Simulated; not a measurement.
# Charge state +3 of Hf_i (6-fold void) in HfO2 (P2_1/c), part 2 of 2

How does the lattice of HfO2 (P2_1/c) respond to Hf_i (6-fold void) at charge +3, and which states lie at the filling edge? The model is a cell of 96 host atoms with 1 Hf put in.

Plane-wave PAW DFT, r2SCAN; relaxation and single points of a defect supercell at fixed charge in a uniform background.

So far: The starting structure; Geometry, r2SCAN.

### 3. Single point

Level of this step: plane-wave PAW DFT, r2SCAN; single point of a charged defect supercell on the structure relaxed with r2SCAN; PAW set soft_1.

Defect states can disperse in a cell of this size, so the energy is taken again at a 2×2×2 shifted mesh, on the relaxed structure. This run also reports how far each state near the gap is spread, and the spin density at the nuclei.

The sampling is now a 2×2×2 shifted mesh.

File qp3_M1.point/input.yaml:

```yaml
crystal:
  checkpoint: "../qp3_M1.relax.run"
  host: checkpoint
total_charge: 3
basis:
  ecutwfc: 500
  xc_grid: 2
hamiltonian:
  xc: r2scan
  pseudopotentials: { kind: paw, paw: { folder: soft_1 } }
kpoints:
  mp_grid: { grid: [2, 2, 2], shift: [0.5, 0.5, 0.5] }
magnetization:
  spin_polarized: true
  initial_magnetization: 1
  spin_locking: { lock_magnetization: hard }
scf:
  occupations: { method: fermi_dirac, width: 0.01 }
  max_iter: 80
output:
  forces: true
  eigenvalues: true
  charged_corrections:
    epsilon: [[5.04, 0.0, 0.14], [0.0, 5.07, 0.0], [0.14, 0.0, 4.75]]
    static_epsilon: [[20.65, 0.0, 1.35], [0.0, 18.84, 0.0], [1.35, 0.0, 15.26]]
    defect_position: [0.460359, 0.238119, 0.001468]
  eigenstates: { localisation: true }
  populations: true
  efg: {}
checkpoint:
  read: "../qp3_M1.relax.run"
  write: "../qp3_M1.point.run"
  compress: false
  write_wavefunctions: false
  write_every: 100000
```

The run is started by

```
$ dft run input.yaml --threads 5 --pin off --max-ram 37683MiB --backend cuda --events-out ev --progress --plain --runs-dir out
```

Numbers of over 12 decimals in the logs are rounded to 6 here.

What it wrote:

```text
[...]
crystal.checkpoint: the structure is that of <dir>, a `relax` run, at its step 8: its result, under r2scan at a charge of 3 e; 97 atoms read, 0 with a starting moment; crystal.structure_sha256 for this input is
Hf: output.efg is read without spin–orbit coupling, which moves field gradients at and beside such atoms by some per cent and up to a factor of two; PAW files take it under magnetization.noncollinear and magnetization.spin_orbit
[...]
concurrent solve slots: 4 of 5 are kept, ahead of what memory takes: no pass of the eigensolver takes more rounds on 4
[...]
GPU FFT provider: cuFFT
GPU libraries: cuBLAS 13.8.2, cuFFT 12.4.0, cuSOLVER 12.3.4
Crystal: 97 atoms, lattice volume = 1107.655 Å³
Basis set: ecut = 500 eV, 28081 PW (Γ), exchange–correlation on 150×160×160 points (8 copies of the dense FFT grid, shifted against one another)
Bands: 744, of which v1, the nominal top of the filled ones, is band 620 counted from 1 (619 counted from 0)
Symmetry: 1 space group operations
[...]
k-points: 4 of 8 (time reversal used)
[...]
Stability of the state it starts from, as read at its close in the collinear treatment: not read, because the mixer in use, unlike msr1, does not test its closes by its own steps (another_mixer); its run was given moments
Starting moments: Σ|m| = 1 μB on 97 of 97 sites; this step starts from the density that it was given
[...]
GPU buffer pool allocated for 480000 grid points (all kernels)
[...]
SCF iter   5: F=-555847.763950 eV  HF=-555847.763950 eV  |F-HF|=1.75e-9  |Δ(HF+E_count)|=   3.27e-8  Δρ=1.14e-6 (↑1.14e-6 ↓1.14e-6)  dr2=4.09e-8  dr2_τ=6.39e-10  dr2_m=3.09e-10  M=1.000 μB ∫|m|=1.091 μB  ethr=8.07e-12  ⟨swp⟩=4.0  Hψ=16461  notcnv=0
SCF 1 converged in 5 iterations: F = -555847.763950 eV  dr2 = 4.09e-8
[...]
some or all of what a close reads of its open shells is tried by no SCF: some or all of their fillings by name were not asked, since the model of its bands would take too long in so large a cell. [...]
this state was not tested for a lower state beside it, because the mixer in use, unlike msr1, does not test its closes by its own steps (another_mixer; see scf.mixing.algorithm and scf.lower_state_search)
SCF converged after 5 iterations
Magnetization: 1.0000 μB (620.0000 up, 619.0000 down)
Absolute magnetization: 1.1063 μB (∫|ρ↑−ρ↓|, with the PAW one-centre terms)
[...]
Per-site moments (μB) at R_I (Å): [(0.000528735, 0.825485), (0.000367224, 0.840131), (0.129105, 0.826288), [... 94 left out ...]
Free energy (F): -555847.763950 eV
[...]
Internal energy: -555847.763950 eV  (E = F + TS)
E sigma→0 (E₀):  -555847.763950 eV
Fermi energy:    16.465038 (↑ 16.547980, ↓ 14.925970) eV
[...]
--- Forces (eV/Å), atoms counted from 1 ---
  atom   1  Hf     0.01001370     0.00209219    -0.01405209
  atom   2  Hf    -0.00246932    -0.00597052    -0.01446837
  atom   3  Hf     0.01900554    -0.00333483     0.00681868
  [... 3 atoms left out ...]
  atom   7  O     -0.00576245    -0.01280773     0.00020645
  [... 2 atoms left out ...]
  atom  10  O      0.00473467     0.00143418    -0.00060257
  [... 6 atoms left out ...]
  atom  17  O      0.00841648    -0.00394013    -0.00508061
  atom  18  O      0.00616729     0.00460616    -0.00045434
  [... 4 atoms left out ...]
  atom  23  O      0.00634339    -0.00924805    -0.00079255
  [... 33 atoms left out ...]
  atom  57  O     -0.00699892     0.00815003     0.00530655
  [... 3 atoms left out ...]
  atom  61  Hf    -0.01405647     0.00599850     0.00797544
  [... 10 atoms left out ...]
  atom  72  O      0.01085116     0.00574664    -0.00143763
  [... 24 atoms left out ...]
  atom  97  Hf    -0.01093407     0.01079551    -0.01560630
  max |Σ_I F_I| component: 8.91e-4 eV/Å
--- PAW observables at the nuclei: V_zz in 10²¹ V/m², potentials from the cell's mean, atoms counted from 1 ---
  [... 4 lines on atoms farther from the defect left out ...]
  atom   3  Hf V_zz =   -20.352547   η = 0.1455   by run symmetry: allowed
            electrostatic potential = -14185.937347 V   contact ρ = 8672065.042596 e/Å³   contact ρ_s (e/Å³): all electrons +0.376323, valence -0.192356
  [... 6 lines on atoms farther from the defect left out ...]
  atom   7  O  V_zz =    -2.682351   η = 0.5029   by run symmetry: allowed
[...]
atom  10  O  V_zz =    -2.194836   η = 0.9243   by run symmetry: allowed
[...]
atom  17  O  V_zz =    +3.744866   η = 0.4630   by run symmetry: allowed
[...]
atom  18  O  V_zz =    -1.823128   η = 0.7548   by run symmetry: allowed
[...]
atom  23  O  V_zz =    +2.808465   η = 0.8333   by run symmetry: allowed
[...]
atom  57  O  V_zz =    -3.403251   η = 0.4440   by run symmetry: allowed
[...]
atom  61  Hf V_zz =   +16.899009   η = 0.8817   by run symmetry: allowed
[...]
atom  72  O  V_zz =    +3.393944   η = 0.5968   by run symmetry: allowed
[...]
atom  97  Hf V_zz =   +43.460227   η = 0.2446   by run symmetry: allowed
[...]
F Makov-Payne    = n/a  (the rows are of the electrons' constant alone; dft place-levels tells what screens the charge)
[...]
--- Band table (eV; the first three rows and the last of 8) ---
[...]
[... further k-points left out ...]
--- Löwdin populations: 97 sites ---
  site symbol       q [e]    m [muB]
     0     Hf     24.4686     0.0024
     1     Hf     24.4703     0.0016
     2     Hf     24.6953     0.3539
  [... 3 atoms left out ...]
     6      O      6.6795     0.0026
  [... 2 atoms left out ...]
     9      O      6.6695     0.0022
  [... 6 atoms left out ...]
    16      O      6.7134    -0.0087
    17      O      6.7196     0.0004
  [... 4 atoms left out ...]
    22      O      6.6532     0.0169
  [... 33 atoms left out ...]
    56      O      6.6805    -0.0031
  [... 3 atoms left out ...]
    60     Hf     24.5316     0.0088
  [... 10 atoms left out ...]
    71      O      6.6451     0.0185
  [... 24 atoms left out ...]
    96     Hf     24.8656     0.4069
  spilling = 0.002623 (of n_electrons = 1239.000000)
```

It took 43 s on 1 × NVIDIA H100 80GB HBM3 with 5 threads of AMD EPYC 7R13 (Zen 3), shared host; peak memory 5.3 GiB.

Under r2SCAN at a 2×2×2 shifted mesh the largest force component on this structure is 0.02 eV/Å.

From eigenstates.tsv, first k-point; energies on the run's zero. The participation number counts the atoms that a state is spread over, of 97; bands count from 0.

```
spin  band  energy (eV)  occupation  participation  largest share on  share
down   613       12.511        1.00           44.9               O46   0.05
down   614       12.564        1.00           37.9               O35   0.08
down   615       12.605        1.00           49.3               O36   0.05
down   616       12.645        1.00           34.8               O81   0.07
down   617       12.833        1.00           31.9               O84   0.06
down   618       12.855        1.00           34.2               O93   0.06
down   619       16.990        0.00           11.1              Hf97   0.23
down   620       17.329        0.00           11.8              Hf97   0.22
down   621       17.850        0.00           47.5              Hf61   0.07
down   622       17.914        0.00           60.0               Hf1   0.04
down   623       18.029        0.00           49.0              Hf14   0.06
  up   614       12.561        1.00           37.7               O35   0.08
  up   615       12.603        1.00           49.1               O36   0.05
  up   616       12.642        1.00           35.2               O81   0.07
  up   617       12.830        1.00           30.2               O84   0.07
  up   618       12.851        1.00           34.2               O36   0.05
  up   619       15.938        1.00            6.0              Hf97   0.30
  up   620       17.156        0.00           10.9              Hf97   0.22
  up   621       17.824        0.00           47.2              Hf61   0.07
  up   622       17.880        0.00           53.3               Hf1   0.05
  up   623       17.980        0.00           44.7              Hf14   0.07
  up   624       18.048        0.00           53.9              Hf13   0.05
```

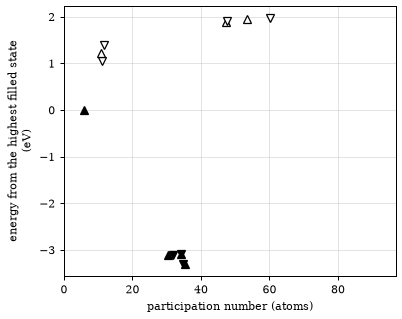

States next to the filling edge at the first k-point: energy against spread. Filled marks are occupied, open marks empty; triangles up and down are the spins.

Under r2SCAN at the first k-point of a 2×2×2 shifted mesh, the highest filled state is spin up, spread over 6 of 97 atoms, and the lowest empty one, 1.05 eV above it, is spin down, spread over 11 of 97 atoms.

Löwdin populations of the atoms near the centre, and their excess over far atoms of the same element, which can also hold differences between inequivalent host sites (the log counts sites from 0):

```
atom  distance from the centre (Å)  electrons  excess
Hf97                          0.39     24.866   0.401
 O57                          1.84      6.681   0.001
 O10                          1.92      6.670  -0.010
 O72                          2.04      6.645  -0.035
 O23                          2.17      6.653  -0.027
  O7                          2.26      6.680   0.000
 Hf3                          2.45     24.695   0.231
 O17                          2.59      6.713   0.034
```

The largest moments in the atoms' spheres: Hf97 0.16, Hf3 0.13, O72 0.02, O23 0.02, O8 0.01, Hf14 0.01 μB.

Contact couplings A = (2/3) μ0 ge μB gN μN ρs / (2S h), for each element's most abundant magnetic isotope:

```
atom  isotope  distance from the centre (Å)  contact spin density (e/Å³)  A (MHz)
Hf97    177Hf                          0.39                       -0.719    -19.3
 Hf3    177Hf                          2.45                        0.376     10.1
Hf14    177Hf                          3.03                       -0.288     -7.7
Hf52    177Hf                          3.06                        0.233      6.3
 Hf2    177Hf                          5.22                        0.168      4.5
 O72      17O                          2.04                       0.0369     -3.3
  O8      17O                          4.26                       0.0338     -3.0
Hf38    177Hf                          3.17                       -0.100     -2.7
 O11      17O                          3.69                       0.0287     -2.6
 O23      17O                          2.17                       0.0285     -2.6
```

From the caveats of place-levels on the r2SCAN run of this state at a 2×2×2 shifted mesh, each cut to its opening words:

- charge +3 (1 μB): it parts from the run that its charge is read beside by 3 carriers, of which the mean alone is read, by the spins about the atoms: that is narrow, but one of [...]
- charge +3 (1 μB): its alignment with the host at atomic sites is doubtful: the mean over the far sites moves by +0.0554 eV from their farther parts to their nearer, more than [...]
- charge +3 (1 μB): flagged: stability check not made

### 4. Summary of results

```
charge                                                                 : +3
total moment                                                           : 1.00 μB, locked in the input
energy gained in the first finished relaxation of this state as set up : 14.49 eV, from the start as set up
largest displacement from the places given at the start                : 0.47 Å
neighbours of Hf97                                                     : O 2.03, O 2.04, O 2.09, O 2.11, O 2.15, O 2.32 Å
correction by place-levels, image charge and alignment (r2SCAN)        : 2.00 eV
highest filled state at the first k-point                              : spin up, spread over 6 of 97 atoms
lowest empty state at the first k-point                                : 1.05 eV above it, spin down, spread over 11 of 97 atoms
largest contact hyperfine coupling                                     : -19.3 MHz (177Hf, Hf97)
```

**Reading.** At charge +3 the cell relaxes by 14.49 eV from its start (a figure that depends in part on that start) in its first finished relaxation; after the last one (r2SCAN) atoms stand up to 0.47 Å from the places given at the start; at the first k-point the highest filled state is spread over 6 of 97 atoms and the lowest empty one lies 1.05 eV above it. place-levels (r2SCAN) holds charge +3 at 1 μB, and puts (+4/+3) at 2.59 eV and (+3/+2) at 3.27 eV above the valence top, with a gap of 4.60 eV. The energy fell by 14.493 eV from the randomly displaced start; against the sites as typed, Hf3 ends farthest off, by 0.47 Å, once the mean shift is taken out. Against a neutral run at the same places, place-levels reads the difference in charge as narrow (1.68 Å where it is widest against the cell, wide from 1.81 Å); the carrier so read can be that of either run. Keep in mind: r2SCAN makes the gap too small and tends to spread out bound carriers; spin–orbit coupling, which can matter with heavy atoms, is left out.

[Logs are printed without paths, hosts, clocks, repeated set-up lines and the standing remarks that a program may print on its own settings, such as how far it seeks lower states.]

[Hosts, paths, dates, database ids (printed as entryN), source tags and the programs' standing remarks are cut or masked in the printed files.]

[A defect's name tells the site on which it was built; relaxed atoms can leave that site.]

[For some hosts the program warned that the k-mesh of the response run may be too coarse for force constants and the static dielectric constant; such warnings are not shown here.]
